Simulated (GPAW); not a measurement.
# The band structure of WS₂

Tungstenite (WS₂) in the trigonal space group R3m, with a = 3.158 Å and c = 18.490 Å. The plot shows bands taken from an LDA calculation by GPAW (a plane-wave cutoff of 450 eV). Dots are the computed points. Zero is the top of the valence band.

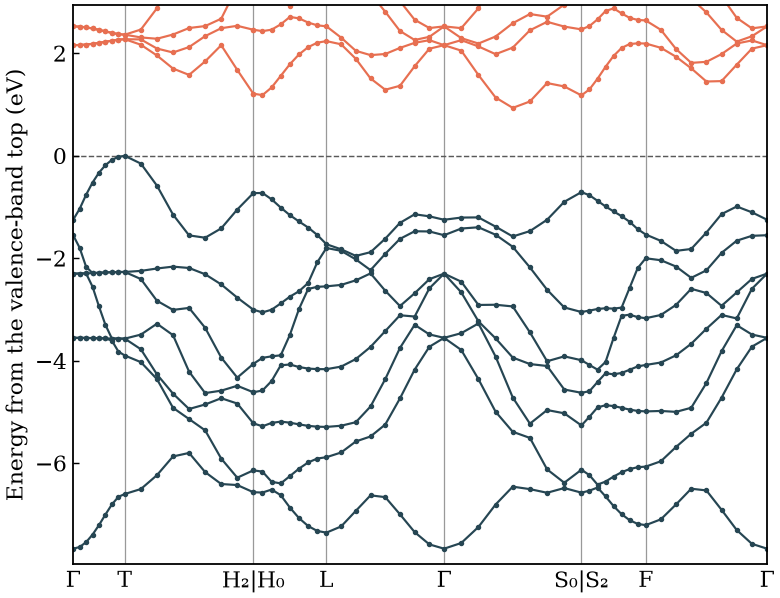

Along this path the valence-band top lies at T and the conduction-band bottom between Γ and S₀ (about 50 % of the way from Γ). That makes an indirect gap of 0.94 eV. Vertical transitions start at 1.89 eV, at S₀. The uppermost set of filled bands, seven in number, spans 7.7 eV on these lines. Gaps from LDA tend to fall short of measured ones, often by a third or more. Spin–orbit coupling is left out; with W in the crystal it would split and shift some of these bands, gaps included.

| point | highest filled (eV) | lowest empty (eV) | difference (eV) |
| --- | --- | --- | --- |
| Γ | −1.25 | 2.16 | 3.41 |
| T | 0.00 | 2.28 | 2.28 |
| H₂ | −0.73 | 1.21 | 1.94 |
| H₀ | −0.73 | 1.21 | 1.94 |
| L | −1.73 | 2.24 | 3.96 |
| S₀ | −0.71 | 1.18 | 1.89 |
| S₂ | −0.71 | 1.18 | 1.89 |
| F | −1.54 | 2.19 | 3.73 |

Measured cost of this study's runs, whether or not they are used above (GPAW, LDA, WS2, 3 atoms, cutoff 450 eV), all on 4 MPI ranks of Arm Neoverse V1, shared host:

| run | k-mesh | wall time |
| --- | --- | --- |
| SCF | 8×8×8 | 19 s |
| bands | – | 15 s |

Each time is that of one step. Some steps read the files of earlier runs, which need not all be listed here.
